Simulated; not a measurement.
**KYC: one candidate of a structure search**

Aim: relax a trial structure of KYC and see where it ends.

Computed with an electronic-structure code (DFT PBE, scalar-relativistic, plane waves, PAW, unless a step's input says otherwise).

## 1. The system as given

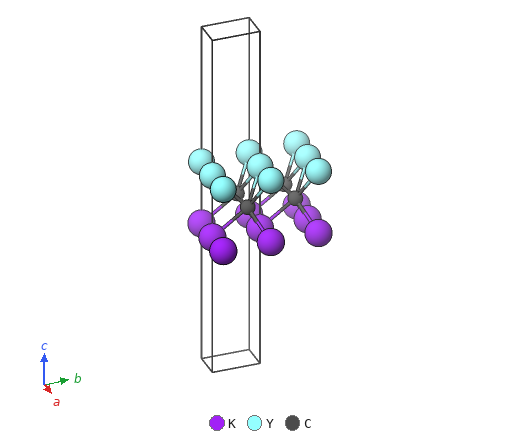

The starting structure, seen slightly off an axis (potassium purple, yttrium light teal, carbon dark grey). 2×2×1 cells are drawn. Atoms on the faces are drawn again on the opposite ones.

Structure file:

```cif
data_structure
_symmetry_space_group_name_H-M 'P 1'
_symmetry_Int_Tables_number 1
_cell_length_a 3.2857
_cell_length_b 3.2857
_cell_length_c 18.0000
_cell_angle_alpha 90.000
_cell_angle_beta 90.000
_cell_angle_gamma 120.000
_cell_volume 168.29
loop_
_atom_site_label
_atom_site_type_symbol
_atom_site_fract_x
_atom_site_fract_y
_atom_site_fract_z
_atom_site_occupancy
K1 K 0.00000 0.00000 0.40714 1
Y1 Y 0.00000 0.00000 0.59286 1
C1 C 0.33333 0.66667 0.49342 1
```

Recipe of the guess: species swapped into a sheet modelled on a layer of TeWSe, with K on the Se sites, Y on the Te sites and C on the W sites. Its size is a rough estimate.

Only a and b are periodic; c spans vacuum, so the box's volume, pressure and space group aren't properties of the sheet.

## 2. Probe: one point on a coarse mesh

Input file input.yaml:

```yaml
crystal:
  lattice:
    - [3.28568167, 0.0, 0.0]
    - [-1.64284083, 2.84548421, 0.0]
    - [0.0, 0.0, 18.0]
  atoms:
    - { symbol: K, position: [0.0, 0.0, 0.40713664] }
    - { symbol: "Y", position: [0.0, 0.0, 0.59286336] }
    - { symbol: C, position: [0.33333333, 0.66666667, 0.49342464] }
  periodic: [true, true, false]
basis:
  ecutwfc: 420
kpoints:
  mp_grid: { grid: [6, 6, 1] }
hamiltonian:
  xc: pbe
scf:
  occupations: { method: gaussian, width: 0.1 }
  lower_state_search: "off"
output:
  forces: true
  stress: true
  eigenvalues: true
```

Run with:

```console
dft run input.yaml --threads 1 --pin off --max-ram 2048MiB --backend cpu --events-out ev --progress --plain --runs-dir out
```

Standard output, shortened:

```text
Warning: crystal.periodic: the lattice vector that does not repeat stood 0.000° off the slab's normal, 18.000 Å along it as the deck builds it. The run solves the slab on a vector along the normal, 30.486 Å long, with every atom where it was (on the deck's vector they left 14.66 Å outside [...]
Warning: the atoms were moved onto the symmetric positions of the space group found under crystal.symmetry.tolerance 1.0e-5 (fractional; no operation is sought that the atoms, as they stand in a round, miss by more than twice it, and no atom is moved by as much as it), and the run uses [...]
Warning: RAYON_NUM_THREADS=1 ignored (pool sized by the plan → 1); use --threads N
[...]
Pseudopotentials: kind: paw
Pseudopotential: K, paw, valence charge 9, recommended cutoff 420 eV (normal), K.paw
Pseudopotential: Y, paw, valence charge 11, recommended cutoff 420 eV (normal), Y.paw
Pseudopotential: C, paw, valence charge 4, recommended cutoff 420 eV (normal), C.paw
Functional definition: PBE
[...]
SCF iter  12: F=-5632.823113 eV  HF=-5632.823113 eV  |F-HF|=5.59e-9  |Δ(HF+E_count)|=   1.33e-8  Δρ=1.08e-6  dr2=1.01e-8  ethr=4.17e-10  ⟨swp⟩=3.4  Hψ=464  notcnv=0
[...]
SCF converged after 12 iterations
Free energy (F): -5632.823113 eV
[...]
E sigma→0 (E₀):  -5632.810311 eV
Entropy (-TS):   -0.025603 eV (-8.534 meV/atom)
Fermi energy:    -3.104747 eV
[...]
--- Forces (eV/Å), atoms counted from 1 ---
  atom   1  K     -0.00000000     0.00000000    -2.11952829
  atom   2  Y     -0.00000000     0.00000000    -2.18369299
  atom   3  C      0.00000000     0.00000000     4.30320463
[...]
--- 2D stress c σ (N/m, compression-positive) ---
        9.416730      -0.000000       0.000000
        0.000000       9.416730       0.000000
        0.000000       0.000000       0.000000
  P = ½ c Tr σ = 9.4167 N/m
--- Band table (eV; the first three rows and the last of 7) ---
  k-point 0: bands = ["-45.8446", "-34.0506", "-25.8799", "-25.4073", "-25.4073", "-17.9395", "-16.9755", "-16.9755", "-12.1242", "-6.5367", "-4.0425", "-3.2317", "-2.7899 (-2.7899°)", "-2.7899 (-2.7899°)", "-2.6337", "-1.0586"]
[...]
  ° read free of the cell's end (the report's vacuum.weakly_bound_levels)
```

Run time: 4.1 s. Hardware: 1 thread of Arm Neoverse V2, shared host; peak memory 0.4 GiB.

Read-out: largest force 4.30 eV/Å, gap on this mesh 0.10 eV. A cheap, loose relaxation comes first.

(Continued in part 2 of 3.)
